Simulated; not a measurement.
**AlHO (singlet): one geometry, many settings at distance O2–H3 = 1.554 Å**

Aim: run AlHO (singlet) at one geometry under a spread of methods and options, and see what each costs and gives.

Method: the settings change from run to run; program: unnamed code, Gaussian basis.

29 further runs of the same task are left out: 16 for a known fault of the program, 8 that didn't finish, 5 set aside as unsound or not needed.

## Step 1: The geometry

The geometry derives from a PBE0/def2-TZVP stationary point (not a proven minimum). One bond is set to the value named and the two fragments are kept rigid.

3 atoms, charge 0, spin multiplicity 1.

Atoms are counted from 1 here; the program's logs count them from 0.

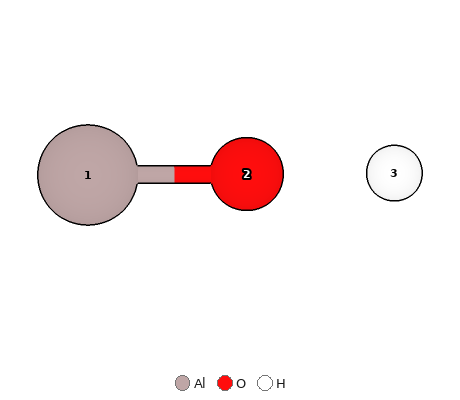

The geometry (aluminium light grey, oxygen red, hydrogen white); atoms are numbered from 1 in the order of the file.

## Step 2: MP2 on RHF/cc-pVDZ

Contents of in.yaml:

```yaml
crystal:
  periodic: [false, false, false]
  atoms:
    - {symbol: Al, position_ang: [0.000000, 0.000000, 1.634313]}
    - {symbol: O, position_ang: [0.000000, 0.000000, -0.040157]}
    - {symbol: H, position_ang: [0.000000, 0.000000, -1.594157]}
basis:
  gaussian: {orbitals: cc-pVDZ}
magnetization: {spin_polarized: false}
correlation: {method: mp2, electrons: valence}
accuracy: high
```

Launch:

```console
dft run in.yaml --threads 1 --pin off --events-out ev --progress --plain --max-ram 2393MiB
```

The log of the run:

```text
Functional definition: HF
  name "HF"
  cite "Fock, Z. Phys. 61, 126 (1930) doi:10.1007/BF01340294"
  parent pbe
  exchange = exact_x
  correlation = 0
702 factors; integrals over basis functions are off by at most 2.7e-9 eV
mean field evaluation 1: about -8628.8859 eV, gradient 4.3e1 eV
mean field evaluation 2: about -8628.8915 eV, gradient 4.3e1 eV
mean field evaluation 4: about -8633.0642 eV, gradient 2.1e0 eV
mean field evaluation 8: about -8633.1038 eV, gradient 5.7e-4 eV
mean field -8633.10381410 eV, -317.2607134404 hartree, gradient 2.5e-8 eV, S^2 0.000000; 0 other end points of the search recorded, 0 dependent functions left out; unrestricted orbitals would lower it
mean field evaluation 16: about -8633.2150 eV, gradient 6.9e0 eV
6 core orbitals not correlated: weight in the atoms' cores, before any rotation towards them, 1.000 or more for the frozen orbitals, at most 0.000 for the correlated occupied ones
reference -8633.10381410 eV, -317.2607134404 hartree; 5, 5 occupied and 26, 26 virtual orbitals, 702 factors
second order -7.17770948 eV of doubles, -0.00000000 eV of singles
Total energy: -8640.28152359 eV, -317.5244893987 hartree
```

Wall time 0.3 s (1 thread of Arm Neoverse V2, shared host).

## Step 3: BCCD(T) on RHF/def2-mTZVP

in.yaml, as its differences from that of step 2:

```diff
@@ -7,5 +7,5 @@
 basis:
-  gaussian: {orbitals: cc-pVDZ}
+  gaussian: {orbitals: def2-mTZVP, point_charges: [{charge: 0.50, position_ang: [2.667, -0.315, 0.327]}]}
 magnetization: {spin_polarized: false}
-correlation: {method: mp2, electrons: valence}
-accuracy: high
+correlation: {method: bccd_t, electrons: outside_noble_gas}
+scf: {lower_state_search: off}
```

Same command.

The log of the run:

```text
Functional definition: HF
  name "HF"
  cite "Fock, Z. Phys. 61, 126 (1930) doi:10.1007/BF01340294"
  parent pbe
  exchange = exact_x
  correlation = 0
these checks for a lower state are left out or cut short: stability, starts, cluster_reference, orbital_swaps, neighbouring_geometries, increment
439 factors; integrals over basis functions are off by at most 8.2e-4 eV
mean field evaluation 1: about -8629.5935 eV, gradient 4.7e1 eV
mean field evaluation 2: about -8629.5950 eV, gradient 4.7e1 eV
mean field evaluation 4: about -8634.1225 eV, gradient 2.2e0 eV
mean field evaluation 8: about -8634.1653 eV, gradient 4.6e-4 eV
mean field -8634.16530952 eV, -317.2997226772 hartree, gradient 2.0e-6 eV, S^2 0.000000; 0 other end points of the search recorded, 0 dependent functions left out
6 core orbitals not correlated: weight in the atoms' cores, before any rotation towards them, 1.000 or more for the frozen orbitals, at most 0.000 for the correlated occupied ones
reference -8634.16530952 eV, -317.2997226772 hartree; 5, 5 occupied and 38, 38 virtual orbitals, 439 factors
second order -7.74454245 eV of doubles, -0.00000000 eV of singles
cycle   1  -7.49154689 eV  change    2.5e-1 eV  update   1.2e-1
cycle   2  -7.84082802 eV  change   -3.5e-1 eV  update   5.3e-2
cycle   3  -7.99854739 eV  change   -1.6e-1 eV  update   3.2e-2
cycle   4  -7.98417877 eV  change    1.4e-2 eV  update   1.0e-2
cycle   5  -7.98265293 eV  change    1.5e-3 eV  update   4.8e-3
cycle   6  -7.98517775 eV  change   -2.5e-3 eV  update   2.8e-3
cycle   7  -7.98225622 eV  change    2.9e-3 eV  update   1.2e-3
cycle   8  -7.98163296 eV  change    6.2e-4 eV  update   4.0e-4
cycle   9  -7.98157360 eV  change    5.9e-5 eV  update   1.4e-4
cycle  10  -7.98154898 eV  change    2.5e-5 eV  update   6.5e-5
cycle  11  -7.98152061 eV  change    2.8e-5 eV  update   3.6e-5
cycle  12  -7.98155015 eV  change   -3.0e-5 eV  update   2.2e-5
cycle  13  -7.98153960 eV  change    1.1e-5 eV  update   1.2e-5
perturbative correction -0.41228848 eV, -0.0151513222 hartree
Total energy: -8642.55913760 eV, -317.6081901697 hartree
Checks for a lower state left out: stability, starts, cluster_reference, orbital_swaps, neighbouring_geometries, increment
```

Wall time 0.45 s (1 thread of Arm Neoverse V2, shared host).

From the report: correlation -8.3938 eV; largest double amplitude 0.11.

## Step 4: CASSCF(8,5)/6-31G

Contents of in.yaml:

```yaml
crystal:
  periodic: [false, false, false]
  atoms:
    - {symbol: Al, position_ang: [0.000000, 0.000000, 1.634313]}
    - {symbol: O, position_ang: [0.000000, 0.000000, -0.040157]}
    - {symbol: H, position_ang: [0.000000, 0.000000, -1.594157]}
basis:
  gaussian: {orbitals: 6-31G}
correlation: {active_space: {window: {electrons: 8, orbitals: 5}, states: [{multiplicity: 1, weights: [0.5, 1, 1, 1]}]}}
```

Launched as before.

The log of the run:

```text
Functional definition: HF
  name "HF"
  cite "Fock, Z. Phys. 61, 126 (1930) doi:10.1007/BF01340294"
  parent pbe
  exchange = exact_x
  correlation = 0
440 factors; integrals over basis functions are off by at most 1.2e-7 eV
mean field evaluation 1: about -8627.6519 eV, gradient 4.3e1 eV
mean field evaluation 2: about -8627.6573 eV, gradient 4.3e1 eV
mean field evaluation 4: about -8631.8587 eV, gradient 2.0e0 eV
mean field evaluation 8: about -8631.8996 eV, gradient 3.0e-4 eV
mean field -8631.89963450 eV, -317.2164606562 hartree, gradient 2.8e-6 eV, S^2 0.000000; 0 other end points of the search recorded, 0 dependent functions left out
reference -8631.89963450 eV, -317.2164606562 hartree; 11, 11 occupied and 13, 13 virtual orbitals, 440 factors
state -8632.86774950 eV, -317.2520382261 hartree
state -8629.96566119 eV, -317.1453884479 hartree
state -8629.96566119 eV, -317.1453884479 hartree
state -8626.72186137 eV, -317.0261810034 hartree
Total energy: -8629.45344529 eV, -317.1265648606 hartree
```

Wall time 0.21 s (1 thread of Arm Neoverse V2, shared host).

From the report: 25 determinants; active occupations (of the averaged states) 1.95, 1.73, 1.71, 1.71, 0.89.

## Step 5: CISD/cc-pVDZ

Contents of in.yaml:

```yaml
crystal:
  periodic: [false, false, false]
  atoms:
    - {symbol: Al, position_ang: [0.000000, 0.000000, 1.634313]}
    - {symbol: O, position_ang: [0.000000, 0.000000, -0.040157]}
    - {symbol: H, position_ang: [0.000000, 0.000000, -1.594157]}
basis:
  gaussian: {orbitals: cc-pVDZ}
correlation: {active_space: {ras: {orbitals: [5, 0, 26], electrons: 10, max_holes: 2, max_particles: 2}, fixed_orbitals: true}}
scf: {lower_state_search: light}
```

Same command.

The log of the run:

```text
Functional definition: HF
  name "HF"
  cite "Fock, Z. Phys. 61, 126 (1930) doi:10.1007/BF01340294"
  parent pbe
  exchange = exact_x
  correlation = 0
351 factors; integrals over basis functions are off by at most 1.4e-3 eV
mean field evaluation 1: about -8628.8888 eV, gradient 4.3e1 eV
mean field evaluation 2: about -8628.8919 eV, gradient 4.3e1 eV
mean field evaluation 4: about -8633.0639 eV, gradient 2.1e0 eV
mean field evaluation 8: about -8633.1037 eV, gradient 5.6e-4 eV
mean field -8633.10368985 eV, -317.2607088743 hartree, gradient 2.7e-6 eV, S^2 0.000000; 0 other end points of the search recorded, 0 dependent functions left out
reference -8633.10368985 eV, -317.2607088743 hartree; 11, 11 occupied and 26, 26 virtual orbitals, 351 factors
state -8640.02195230 eV, -317.5149503298 hartree
Total energy: -8640.02195230 eV, -317.5149503298 hartree
```

Run time: 0.6 s. Hardware: 1 thread of Arm Neoverse V2, shared host.

From the report: 6,483 determinants.

## Step 6: CCSDT(Q) on RHF/6-31G

Contents of in.yaml:

```yaml
crystal:
  periodic: [false, false, false]
  atoms:
    - {symbol: Al, position_ang: [0.000000, 0.000000, 1.634313]}
    - {symbol: O, position_ang: [0.000000, 0.000000, -0.040157]}
    - {symbol: H, position_ang: [0.000000, 0.000000, -1.594157]}
basis:
  gaussian: {orbitals: 6-31G}
magnetization: {spin_polarized: false}
correlation: {method: ccsdt_q, electrons: all, diis_vectors: 1}
scf: {omitted_lower_state_checks: [cluster_reference]}
```

The command is unchanged.

The log of the run:

```text
Functional definition: HF
  name "HF"
  cite "Fock, Z. Phys. 61, 126 (1930) doi:10.1007/BF01340294"
  parent pbe
  exchange = exact_x
  correlation = 0
these checks for a lower state are left out or cut short: cluster_reference
440 factors; integrals over basis functions are off by at most 1.2e-7 eV
mean field evaluation 1: about -8627.6519 eV, gradient 4.3e1 eV
mean field evaluation 2: about -8627.6573 eV, gradient 4.3e1 eV
mean field evaluation 4: about -8631.8587 eV, gradient 2.0e0 eV
mean field evaluation 8: about -8631.8996 eV, gradient 3.0e-4 eV
mean field -8631.89963450 eV, -317.2164606562 hartree, gradient 2.8e-6 eV, S^2 0.000000; 0 other end points of the search recorded, 0 dependent functions left out; unrestricted orbitals would lower it
reference -8631.89963450 eV, -317.2164606562 hartree; 11, 11 occupied and 13, 13 virtual orbitals, 440 factors
second order -5.11519557 eV of doubles, -0.00000000 eV of singles
cycle   1  -4.97769206 eV  change    1.4e-1 eV  update   1.3e-1
cycle   2  -5.35593469 eV  change   -3.8e-1 eV  update   8.2e-2
cycle   3  -5.47518830 eV  change   -1.2e-1 eV  update   4.5e-2
cycle   4  -5.59967790 eV  change   -1.2e-1 eV  update   2.6e-2
cycle   5  -5.61141597 eV  change   -1.2e-2 eV  update   2.0e-2
cycle   6  -5.64253765 eV  change   -3.1e-2 eV  update   1.6e-2
cycle   7  -5.65203608 eV  change   -9.5e-3 eV  update   1.0e-2
cycle   8  -5.67585037 eV  change   -2.4e-2 eV  update   7.6e-3
cycle   9  -5.67378992 eV  change    2.1e-3 eV  update   6.2e-3
cycle  10  -5.68103371 eV  change   -7.2e-3 eV  update   5.1e-3
cycle  11  -5.68222627 eV  change   -1.2e-3 eV  update   3.6e-3
cycle  12  -5.68822179 eV  change   -6.0e-3 eV  update   2.8e-3
cycle  13  -5.68667040 eV  change    1.6e-3 eV  update   2.2e-3
cycle  14  -5.68911980 eV  change   -2.4e-3 eV  update   1.9e-3
cycle  15  -5.68938038 eV  change   -2.6e-4 eV  update   1.3e-3
cycle  16  -5.69136279 eV  change   -2.0e-3 eV  update   9.9e-4
cycle  17  -5.69067303 eV  change    6.9e-4 eV  update   7.9e-4
cycle  18  -5.69153614 eV  change   -8.6e-4 eV  update   6.7e-4
cycle  19  -5.69162367 eV  change   -8.8e-5 eV  update   4.4e-4
cycle  20  -5.69232676 eV  change   -7.0e-4 eV  update   3.5e-4
cycle  21  -5.69205686 eV  change    2.7e-4 eV  update   2.7e-4
cycle  22  -5.69235417 eV  change   -3.0e-4 eV  update   2.3e-4
cycle  23  -5.69238613 eV  change   -3.2e-5 eV  update   1.5e-4
cycle  24  -5.69263355 eV  change   -2.5e-4 eV  update   1.2e-4
cycle  25  -5.69253411 eV  change    9.9e-5 eV  update   9.2e-5
cycle  26  -5.69263399 eV  change   -1.0e-4 eV  update   7.8e-5
cycle  27  -5.69264551 eV  change   -1.2e-5 eV  update   4.9e-5
cycle  28  -5.69273097 eV  change   -8.5e-5 eV  update   3.9e-5
cycle  29  -5.69269537 eV  change    3.6e-5 eV  update   3.0e-5
cycle  30  -5.69272831 eV  change   -3.3e-5 eV  update   2.6e-5
cycle  31  -5.69273230 eV  change   -4.0e-6 eV  update   1.6e-5
cycle  32  -5.69276063 eV  change   -2.8e-5 eV  update   1.3e-5
cycle  33  -5.69274871 eV  change    1.2e-5 eV  update   9.8e-6
cycle  34  -5.69275939 eV  change   -1.1e-5 eV  update   8.3e-6
cycle  35  -5.69276086 eV  change   -1.5e-6 eV  update   5.1e-6
cycle  36  -5.69277004 eV  change   -9.2e-6 eV  update   4.1e-6
cycle  37  -5.69276613 eV  change    3.9e-6 eV  update   3.1e-6
cycle  38  -5.69276955 eV  change   -3.4e-6 eV  update   2.6e-6
cycle  39  -5.69276993 eV  change   -3.8e-7 eV  update   1.6e-6
cycle  40  -5.69277310 eV  change   -3.2e-6 eV  update   1.3e-6
cycle  41  -5.69277169 eV  change    1.4e-6 eV  update   9.8e-7
perturbative correction -0.03973592 eV, -0.0014602680 hartree
Total energy: -8637.63214211 eV, -317.4271264251 hartree
Checks for a lower state left out: cluster_reference
```

Run time: 4.2 s. Hardware: 1 thread of Arm Neoverse V2, shared host.

From the report: correlation -5.7325 eV; T1 0.026; largest double amplitude 0.14.

## Step 7: BCCD(T)/pcseg-2

in.yaml, as its differences from that of step 6:

```diff
@@ -7,5 +7,7 @@
 basis:
-  gaussian: {orbitals: 6-31G}
+  gaussian: {orbitals: pcseg-2}
 magnetization: {spin_polarized: false}
-correlation: {method: ccsdt_q, electrons: all, diis_vectors: 1}
+hamiltonian: {xc: {name: r2SCAN}}
+correlation: {method: bccd_t, electrons: outside_noble_gas, diis_vectors: 4}
 scf: {omitted_lower_state_checks: [cluster_reference]}
+output: {forces: true}
```

The command is unchanged.

The log of the run:

```text
Functional definition: r2SCAN
  name "r2SCAN"
  cite "Furness, Kaplan, Ning, Perdew & Sun, J. Phys. Chem. Lett. 11, 8208 (2020) doi:10.1021/acs.jpclett.0c02405"
  cite "Furness, Kaplan, Ning, Perdew & Sun, J. Phys. Chem. Lett. 11, 9248 (2020) doi:10.1021/acs.jpclett.0c03077"
  parent r2scan
  parameter k0 = 0.174
  parameter k1 = 0.065
  parameter a1 = 4.9479
  exchange = r2scan_x(k0 = k0, k1 = k1, a1 = a1)
  correlation = r2scan_c
these checks for a lower state are left out or cut short: cluster_reference
483 factors; integrals over basis functions are off by at most 1.4e-3 eV
mean field evaluation 1: about -8647.5716 eV, gradient 7.1e1 eV
mean field evaluation 2: about -8647.5698 eV, gradient 7.1e1 eV
mean field evaluation 4: about -8635.2876 eV, gradient 7.0e1 eV
mean field evaluation 8: about -8657.4547 eV, gradient 8.8e-1 eV
mean field evaluation 16: about -8657.4533 eV, gradient 2.0e-3 eV
mean field evaluation 32: about -8573.6957 eV, gradient 8.0e1 eV
mean field -8657.45327247 eV, -318.1555395308 hartree, gradient 6.5e-6 eV, S^2 0.000000; 2 other end points of the search recorded, 0 dependent functions left out
6 core orbitals not correlated: weight in the atoms' cores, before any rotation towards them, 1.000 or more for the frozen orbitals, at most 0.000 for the correlated occupied ones
reference -8633.43528227 eV, -317.2728946706 hartree; 5, 5 occupied and 67, 67 virtual orbitals, 483 factors
second order -9.50754749 eV of doubles, -0.34614076 eV of singles
cycle   1  -8.83877070 eV  change     1.0e0 eV  update   1.5e-1
cycle   2  -9.27132305 eV  change   -4.3e-1 eV  update   9.6e-2
cycle   3  -9.46401087 eV  change   -1.9e-1 eV  update   2.4e-2
cycle   4  -9.49123873 eV  change   -2.7e-2 eV  update   1.2e-2
cycle   5  -9.48978197 eV  change    1.5e-3 eV  update   5.4e-3
cycle   6  -9.49897064 eV  change   -9.2e-3 eV  update   2.8e-3
cycle   7  -9.49438029 eV  change    4.6e-3 eV  update   1.7e-3
cycle   8  -9.49496774 eV  change   -5.9e-4 eV  update   6.6e-4
cycle   9  -9.49482724 eV  change    1.4e-4 eV  update   2.8e-4
cycle  10  -9.49461451 eV  change    2.1e-4 eV  update   1.1e-4
cycle  11  -9.49468695 eV  change   -7.2e-5 eV  update   4.3e-5
cycle  12  -9.49473499 eV  change   -4.8e-5 eV  update   2.3e-5
cycle  13  -9.49472061 eV  change    1.4e-5 eV  update   8.5e-6
cycle  14  -9.49473063 eV  change   -1.0e-5 eV  update   3.6e-6
perturbative correction -0.46179770 eV, -0.0169707524 hartree
the calculation of the forces begins
mean field evaluation 64: about -8657.4533 eV, gradient 6.5e-6 eV
Total energy: -8643.39181059 eV, -317.6387903379 hartree
Atom 0 at     0.000000     0.000000     1.634313 Å, force     0.000000    -0.000000     0.189834 eV/Å
Atom 1 at     0.000000     0.000000    -0.040157 Å, force    -0.000000     0.000000    -5.346414 eV/Å
Atom 2 at     0.000000     0.000000    -1.594157 Å, force     0.000000     0.000000     5.156580 eV/Å
Dipole moment:     0.000000     0.000000    -0.072094 e Å
Checks for a lower state left out: cluster_reference
```

Wall time 9.5 s (1 thread of Arm Neoverse V2, shared host); peak memory 0.3 GiB.

From the report: correlation -9.9565 eV; largest double amplitude 0.10.

## Step 8: All runs side by side

| level | correlated | functions | energy (eV) | time |
| --- | --- | --- | --- | --- |
| MP2 on RHF/cc-pVDZ | valence | 37 | -8640.2815 | 0.3 s |
| BCCD(T) on RHF/def2-mTZVP (beside a point charge) | outside noble gas | 49 | -8642.5591 | 0.45 s |
| CASSCF(8,5)/6-31G (mean of several states) |  | 24 | -8629.4534 | 0.21 s |
| CISD/cc-pVDZ | outside noble gas | 37 | -8640.0220 | 0.6 s |
| CCSDT(Q) on RHF/6-31G | all | 24 | -8637.6321 | 4.2 s |
| BCCD(T)/pcseg-2 (on r2SCAN orbitals) | outside noble gas | 78 | -8643.3918 | 9.5 s |

## Step 9: Results

```
quantity                                               value
    runs                                                   6
quickest  CASSCF(8,5)/6-31G (mean of several states), 0.21 s
 slowest         BCCD(T)/pcseg-2 (on r2SCAN orbitals), 9.5 s
```

**Reading.** Total energies in different bases, with other cores or another treatment of relativity can't be set against each other. BCCD(T)/pcseg-2 (on r2SCAN orbitals) took 45 times as long as CASSCF(8,5)/6-31G (mean of several states); the jobs differ in more than the method.
